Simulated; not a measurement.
# Preparing In2Si2O7 (C2/m) as a host crystal

Aim: the runs on the perfect crystal In2Si2O7 (C2/m) that a defect calculation needs first.

Main program and level: unnamed code; plane-wave PAW DFT, PBEsol; relaxation of the host's cell and atoms; PAW set soft_1, in the first sound run; inputs show where later runs differ.

## Step 1: The starting structure

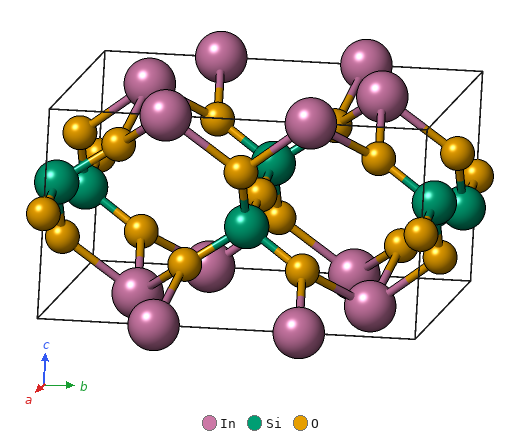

The starting structure, seen slightly off an axis (indium pink, silicon teal, oxygen orange). This picture shows the conventional cell, with its axes. Some periodic images of atoms are drawn too.

## Step 2: Host cell relaxation

Lattice and positions are set free, within the symmetry that the program keeps.

The input, cell/input.yaml:

```yaml
crystal:
  lattice:
    - [3.3269191, -4.3199999, 0.0]
    - [3.3269191, 4.3199999, 0.0]
    - [-1.0479061, 0.0, 4.5995429]
  atoms:
    - { symbol: In, position: [0.30777324, 0.69222676, 0.0] }
    - { symbol: In, position: [0.69222676, 0.30777324, 0.0] }
    - { symbol: Si, position: [0.21996982, 0.21996982, 0.41037755] }
    - { symbol: Si, position: [0.78003018, 0.78003018, 0.58962245] }
    - { symbol: O, position: [0.92112895, 0.60978779, 0.78132428] }
    - { symbol: O, position: [0.39021221, 0.07887105, 0.21867572] }
    - { symbol: O, position: [0.07887105, 0.39021221, 0.21867572] }
    - { symbol: O, position: [0.60978779, 0.92112895, 0.78132428] }
    - { symbol: O, position: [0.0, 0.0, 0.5] }
    - { symbol: O, position: [0.6102544, 0.6102544, 0.28308242] }
    - { symbol: O, position: [0.3897456, 0.3897456, 0.71691758] }
basis:
  ecutwfc: 420
  xc_grid: 2
hamiltonian:
  xc: pbesol
  pseudopotentials: { kind: paw, paw: { folder: soft_1 }, xc_functional: pbe }
kpoints:
  mp_grid: { grid: [6, 6, 6] }
scf:
  occupations: { method: fixed }
  max_iter: 100
relax:
  f_tol: 0.005
  max_steps: 60
  cell: {}
output:
  forces: true
  stress: true
checkpoint:
  write: "../cell.run"
  compress: false
  write_wavefunctions: false
  write_every: 100000
```

On the command line:

```
$ dft run input.yaml --threads 4 --pin off --max-ram 17899MiB --backend cpu --events-out ev --progress --plain --runs-dir out
```

Numbers of over 12 decimals in the logs are rounded to 6 here.

Log:

```text
[... repeated set-up lines and file paths are left out, and long positions are rounded to six places ...]
Engine: dft, aarch64-unknown-linux-gnu
Pseudopotentials: kind: paw
Pseudopotential: In, paw, valence charge 13, recommended cutoff 420 eV (normal), soft_1/In.paw
Pseudopotential: Si, paw, valence charge 4, recommended cutoff 420 eV (normal), soft_1/Si.paw
Pseudopotential: O, paw, valence charge 6, recommended cutoff 420 eV (normal), soft_1/O.paw
Functional definition: PBEsol
  exchange = pbesol_x
  correlation = pbesol_c
Crystal: 11 atoms, lattice volume = 132.212 Å³
Basis set: ecut = 420 eV, 2575 PW (Γ), exchange–correlation on 80×80×64 points (8 copies of the dense FFT grid, shifted against one another)
Bands: 49, of which v1, the nominal top of the filled ones, is band 38 counted from 1 (37 counted from 0)
Symmetry: 4 space group operations
Space group: C2/m (ITA 12), of the structure as read, at distance tolerance 5.1e-5 Å
k-points: 68 of 216
Non-local potential: In, projectors of the file, l = 0: 2, l = 1: 2, l = 2: 2, l = 3: 1
Non-local potential: Si, projectors of the file, l = 0: 2, l = 1: 2, l = 2: 1
Non-local potential: O, projectors of the file, l = 0: 2, l = 1: 2, l = 2: 1
PAW form: soft (Blöchl's): semilocal exchange-correlation on the pseudo side does not see the compensation charge
PAW frozen core: In, regenerated for the run's functional, and the local potential with it (the file was generated under x = pbe(κ = 0.804, μ = 0.219515), c = pbe(β = 0.066725))
PAW frozen core: Si, regenerated for the run's functional, and the local potential with it (the file was generated under x = pbe(κ = 0.804, μ = 0.219515), c = pbe(β = 0.066725))
PAW frozen core: O, regenerated for the run's functional, and the local potential with it (the file was generated under x = pbe(κ = 0.804, μ = 0.219515), c = pbe(β = 0.066725))
PAW one-centre angular grid: In, 590 points (default); XC on 64 Gauss nodes
PAW one-centre angular grid: Si, 110 points (default); XC on 64 Gauss nodes
PAW one-centre angular grid: O, 110 points (default); XC on 64 Gauss nodes
Initial density: superposition of atomic densities (chi_scale 0.1, normalization cell, long waves kept (reshape's long-wave potential 0.10 eV rms))
Initial wavefunctions: pseudopotential atomic-orbital guess
Functional: x = pbesol(κ = 0.804, μ = 0.123457), c = pbesol(β = 0.046)
SCF iter   1: F=—  HF=-16230.271906 eV  |F-HF|=—  |Δ(HF+E_count)|=         —  Δρ=8.96e-2  dr2=9.74e0  ethr=3.10e-3  ⟨swp⟩=4.9  Hψ=12448  notcnv=0  defer=611
preconditioner: auto → Resta (q_TF=auto, 2.488 Å⁻¹)  ε∞=3.6  [insulator: Δε(μ)=3.297 eV  Ē_g=17.572 eV  n_scr=32 (ndim 8)  ℏωp=28.2 eV  f_vac=0.000  ε∞_Penn≈3.6]
SCF iter   2: F=—  HF=-16227.784852 eV  |F-HF|=—  |Δ(HF+E_count)|=    2.49e0  Δρ=3.96e-2  dr2=1.40e0  ethr=3.10e-3  ⟨swp⟩=2.9  Hψ=6776  notcnv=0  defer=604
SCF iter   3: F=—  HF=-16227.445526 eV  |F-HF|=—  |Δ(HF+E_count)|=   3.39e-1  Δρ=1.33e-2  dr2=2.43e-1  ethr=1.85e-3  ⟨swp⟩=2.6  Hψ=5021  notcnv=0  defer=473
automatic band count: iteration 3 solves 47 bands in place of 49: the levels show a gap, and the empty bands left out lie too high to hold charge; the band table lists the bands solved (type scf.n_extra_bands for more)
SCF iter   4: F=—  HF=-16227.401188 eV  |F-HF|=—  |Δ(HF+E_count)|=   4.43e-2  Δρ=3.14e-3  dr2=1.33e-2  ethr=3.19e-4  ⟨swp⟩=2.0  Hψ=4580  notcnv=0  defer=476
SCF iter   5: F=—  HF=-16227.405904 eV  |F-HF|=—  |Δ(HF+E_count)|=   4.72e-3  Δρ=1.36e-3  dr2=2.63e-3  ethr=1.75e-5  ⟨swp⟩=2.8  Hψ=6005  notcnv=0  defer=476
SCF iter   6: F=—  HF=-16227.407280 eV  |F-HF|=—  |Δ(HF+E_count)|=   1.38e-3  Δρ=9.98e-4  dr2=1.01e-3  ethr=3.46e-6  ⟨swp⟩=2.0  Hψ=5705  notcnv=0  defer=476
SCF iter   7: F=—  HF=-16227.407285 eV  |F-HF|=—  |Δ(HF+E_count)|=   4.50e-6  Δρ=1.64e-4  dr2=2.55e-5  ethr=1.33e-6  ⟨swp⟩=2.0  Hψ=5783  notcnv=0  defer=476
SCF iter   8: F=—  HF=-16227.407196 eV  |F-HF|=—  |Δ(HF+E_count)|=   8.84e-5  Δρ=1.21e-4  dr2=1.37e-5  ethr=3.36e-8  ⟨swp⟩=2.0  Hψ=5553  notcnv=0  defer=314
automatic band count: iteration 8 solves 46 bands in place of 47: the levels show a gap, and the empty bands left out lie too high to hold charge; the band table lists the bands solved (type scf.n_extra_bands for more)
SCF iter   9: F=—  HF=-16227.407195 eV  |F-HF|=—  |Δ(HF+E_count)|=   9.00e-7  Δρ=1.51e-5  dr2=2.43e-7  ethr=1.80e-8  ⟨swp⟩=2.0  Hψ=5528  notcnv=0  defer=351
SCF iter  10: F=-16227.407196 eV  HF=-16227.407196 eV  |F-HF|=2.01e-8  |Δ(HF+E_count)|=   3.82e-7  Δρ=4.33e-6  dr2=1.84e-8  ethr=1.32e-10  ⟨swp⟩=5.0  Hψ=11952  notcnv=0
SCF 1 converged in 10 iterations: F = -16227.407196 eV  dr2 = 1.84e-8
  greatest PAW one-centre occupation: 0.991 electrons in one spin orbital (limit 2), on the In atom at site 1 (counted from 0), in its partial waves of l = 2
relax step   1: F+E_penalty+E_count = -16227.40719582 eV  Δ(F+E_penalty+E_count) = +0.000e0 eV  max|allowed force component| = 2.912e-1 eV/Å  Δτ_max = 0.0000 Å  P = +0.896 GPa  Ω = 132.212 Å³  (10 SCF iters, dr2 threshold 1.00e-7 eV, accepted)
[... the SCF cycles and remarks between the steps are left out from here to the last step ...]
relax step   2: F+E_penalty+E_count = -16227.41671317 eV  Δ(F+E_penalty+E_count) = -9.517e-3 eV  max|allowed force component| = 1.429e-1 eV/Å  Δτ_max = 0.0095 Å  P = +0.879 GPa  Ω = 131.904 Å³  energy of the carried Pulay correction = +7.837e-4 eV  (5 SCF iters, dr2 threshold 1.10e-6 eV, accepted)
relax step   3: F+E_penalty+E_count = -16227.41936027 eV  Δ(F+E_penalty+E_count) = -2.647e-3 eV  max|allowed force component| = 3.640e-2 eV/Å  Δτ_max = 0.0067 Å  P = -0.058 GPa  Ω = 132.315 Å³  energy of the carried Pulay correction = -2.624e-4 eV  (5 SCF iters, dr2 threshold 1.10e-6 eV, accepted)
relax step   4: F+E_penalty+E_count = -16227.41961732 eV  Δ(F+E_penalty+E_count) = -2.571e-4 eV  max|allowed force component| = 1.972e-2 eV/Å  Δτ_max = 0.0009 Å  P = -0.017 GPa  Ω = 132.268 Å³  energy of the carried Pulay correction = -1.412e-4 eV  (4 SCF iters, dr2 threshold 8.28e-8 eV, accepted)
relax step   5: F+E_penalty+E_count = -16227.41970450 eV  Δ(F+E_penalty+E_count) = -8.717e-5 eV  max|allowed force component| = 4.698e-3 eV/Å  Δτ_max = 0.0014 Å  P = -0.004 GPa  Ω = 132.251 Å³  energy of the carried Pulay correction = -9.911e-5 eV  (5 SCF iters, dr2 threshold 2.43e-8 eV, accepted)
Initial wavefunctions: pseudopotential atomic-orbital guess (no wavefunctions were taken with the density)
iter 1 solved again at ethr=2.84e-7 eV; its pass at ethr=3.10e-3 eV (dr2=2.16e-4 eV) is discarded
SCF iter   1: F=—  HF=-16227.419959 eV  |F-HF|=—  |Δ(HF+E_count)|=         —  Δρ=3.47e-5  dr2=1.21e-7  ethr=2.84e-7  ⟨swp⟩=3.3  Hψ=20474  notcnv=0  defer=612
eigensolver tolerance schedule: the retry pair's looser diagonalisation over-reported the residual by 1782.59 of it (diagonalisation noise at 0.20 of the residual, at the tolerance the schedule requests for it); [...]
SCF iter   2: F=—  HF=-16227.419847 eV  |F-HF|=—  |Δ(HF+E_count)|=   1.12e-4  Δρ=1.78e-5  dr2=3.14e-8  ethr=1.59e-10  ⟨swp⟩=3.0  Hψ=6462  notcnv=0  defer=609
SCF iter   3: F=—  HF=-16227.419849 eV  |F-HF|=—  |Δ(HF+E_count)|=   2.18e-6  Δρ=2.28e-6  dr2=4.48e-9  ethr=4.14e-11  ⟨swp⟩=2.0  Hψ=4501  notcnv=0  defer=609
SCF iter   4: F=—  HF=-16227.419849 eV  |F-HF|=—  |Δ(HF+E_count)|=   2.84e-9  Δρ=4.72e-7  dr2=2.50e-10  ethr=5.90e-12  ⟨swp⟩=2.1  Hψ=4952  notcnv=0  defer=609
SCF iter   5: F=-16227.419849 eV  HF=-16227.419849 eV  |F-HF|=9.64e-11  |Δ(HF+E_count)|=  2.16e-10  Δρ=2.32e-7  dr2=7.49e-11  ethr=1.00e-12  ⟨swp⟩=4.0  Hψ=11080  notcnv=0
SCF 6 converged in 5 iterations: F = -16227.419849 eV  dr2 = 7.49e-11
relax step   6: F+E_penalty+E_count = -16227.41984922 eV  Δ(F+E_penalty+E_count) = -1.447e-4 eV  max|allowed force component| = 4.644e-3 eV/Å  Δτ_max = 0.0000 Å  P = -0.003 GPa  Ω = 132.251 Å³  stress off target by 2.90e-2 GPa  SCF on the basis re-selected at this cell (its energy is not comparable with the rows above)  (5 SCF iters)
basis re-selected at this cell: Δ(F+E_penalty+E_count) = -1.447e-4 eV, ΔP = +0.001 GPa vs the last step (what re-selecting the basis moved, of the pressure what is left beyond the Pulay correction that the steps carried, after the strain that the cell walked [...]
SCF converged after 5 iterations
Free energy (F): -16227.419849 eV
Harris-Foulkes:  -16227.419849 eV  (|F-HF|=9.64e-11)
Internal energy: -16227.419849 eV  (E = F + TS)
E sigma→0 (E₀):  -16227.419849 eV
Fermi energy:    6.269388 eV
--- Per-component energies (eV) ---
  E_band       = -124.901888
  E_kinetic    = 1721.690591
  E_local      = -4946.885423  (includes V_loc(G=0)·N_el)
  E_nonlocal   = 1076.066038
  E_hartree    = 1906.806019
  E_xc         = -888.439289
  E_vxc        = -908.849414  (∫ρ·V_xc dr)
  E_paw        = -10385.247290  (= ΣΔE_a)
  E_vpaw       = -880.541496  (= ΣTr[D̂ρ^β])
  E_aug_tail   = 0.005667  (compensation charges beyond the density's cutoff)
  E_ewald      = -4712.198105
  E_core_change = 0.781944  (= ΣΔE_core)
  E_smearing   = -0.000000  (= −TS)
  E_closure    = -0.000000  (closes the sum)
  Σ components = -16227.419849   (vs F -16227.419849, Δ=0.00e0)
--- Forces (eV/Å), atoms counted from 1 ---
  atom   1  In     0.00000000     0.00212678     0.00000000
  atom   2  In     0.00000000    -0.00212678     0.00000000
  atom   3  Si    -0.00464427    -0.00000000     0.00075077
  atom   4  Si     0.00464427     0.00000000    -0.00075077
  atom   5  O      0.00423791    -0.00326241     0.00146227
  atom   6  O     -0.00423791    -0.00326241    -0.00146227
  atom   7  O     -0.00423791     0.00326241    -0.00146227
  atom   8  O      0.00423791     0.00326241     0.00146227
  atom   9  O      0.00000000     0.00000000     0.00000000
  atom  10  O     -0.00306028    -0.00000000    -0.00104039
  atom  11  O      0.00306028     0.00000000     0.00104039
  max |Σ_I F_I| component: 8.67e-19 eV/Å
--- Stress (GPa, compression-positive) ---
       -0.019535       0.000000      -0.004962
        0.000000      -0.017378       0.000000
       -0.004973       0.000000       0.028528
  P = ⅓ Tr σ = -0.0028 GPa (-0.028 kbar)
--- Relaxed structure (5 steps of the walk, 5 accepted, 1 SCFs on fresh bases) ---
  F+E_penalty+E_count = -16227.41984922 eV   max|allowed force component| = 4.644e-3 eV/Å   (the final SCF, on the basis selected at the relaxed cell)
  cell:  # Å, volume = 132.2509 Å³
    - [3.316228, -4.325584, 0.00354117]
    - [3.316228, 4.325584, 0.00354117]
    - [-1.039643, -2.025342740385528e-18, 4.608664]
  atoms:
    - { symbol: In, position: [0.307576, 0.692424, -1.0842021724855044e-19] }
    - { symbol: In, position: [0.692424, 0.307576, -2.168404344971009e-19] }
    - { symbol: Si, position: [0.221797, 0.221797, 0.409753] }
    - { symbol: Si, position: [0.778203, 0.778203, 0.590247] }
    - { symbol: O, position: [0.920959, 0.607397, 0.781401] }
    - { symbol: O, position: [0.392603, 0.079041, 0.218599] }
    - { symbol: O, position: [0.079041, 0.392603, 0.218599] }
    - { symbol: O, position: [0.607397, 0.920959, 0.781401] }
    - { symbol: O, position: [0.0, 0.0, 0.5] }
    - { symbol: O, position: [0.607887, 0.607887, 0.282421] }
    - { symbol: O, position: [0.392113, 0.392113, 0.717579] }
```

It took 32 s on 4 threads of Arm Neoverse V1, shared host; peak memory 0.67 GiB.

Relaxation path:

```csv
step,energy less that of the first step (eV),largest force component (eV/Å),pressure (GPa),volume (Å³)
1,0.0000,0.2912,0.90,132.21
2,-0.0095,0.1429,0.88,131.90
3,-0.0122,0.0364,-0.06,132.32
4,-0.0124,0.0197,-0.02,132.27
5,-0.0125,0.0047,0.00,132.25
6*,-0.0127,0.0046,0.00,132.25
```

Relaxation steps marked * repeat the geometry before them on a plane-wave basis chosen anew for their cell, so energy and pressure can jump there.

Forces are held to the 4 operations that the run works with; a distortion that breaks them can't arise in this run.

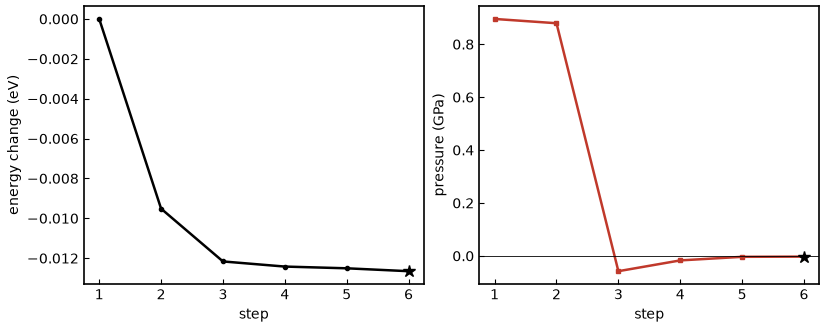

Energy and pressure along the relaxation. Stars mark steps on a basis chosen anew.

```csv
cell as run,before,after,change
a (Å),5.453,5.451,-0.0 %
b (Å),5.453,5.451,-0.0 %
c (Å),4.717,4.724,+0.1 %
α (°),97.79,97.66,-0.1 %
β (°),97.79,97.66,-0.1 %
γ (°),104.80,105.05,+0.2 %
volume (Å³/atom),12.02,12.02,+0.0 %
```

The atoms that moved most (Å, as changes of fractional coordinates times the final cell):

```
atom      dx      dy      dz  length
 O11   0.015   0.000   0.003   0.015
 O10  -0.015   0.000  -0.003   0.015
 Si3   0.013   0.000  -0.003   0.013
 Si4  -0.013   0.000   0.003   0.013
  O6   0.009  -0.010   0.000   0.013
  O7   0.009   0.010   0.000   0.013
  O5  -0.009  -0.010   0.000   0.013
  O8  -0.009   0.010   0.000   0.013
```

This step gave:

```
pressure : -0.002795 GPa
```

The relaxation ends with a largest force component of 0.0046 eV/Å and a pressure of 0.00 GPa.

(Part 1 of 3 ends here.)

[Logs are printed without paths, hosts, clocks, repeated set-up lines and the standing remarks that a program may print on its own settings, such as how far it seeks lower states.]

[Hosts, paths, dates, database ids (printed as entryN), source tags and the programs' standing remarks are cut or masked in the printed files.]

[Runs of the host that timed out are not shown.]

[For some hosts the program warned that the k-mesh of the response run may be too coarse for force constants and the static dielectric constant; such warnings are not always shown.]
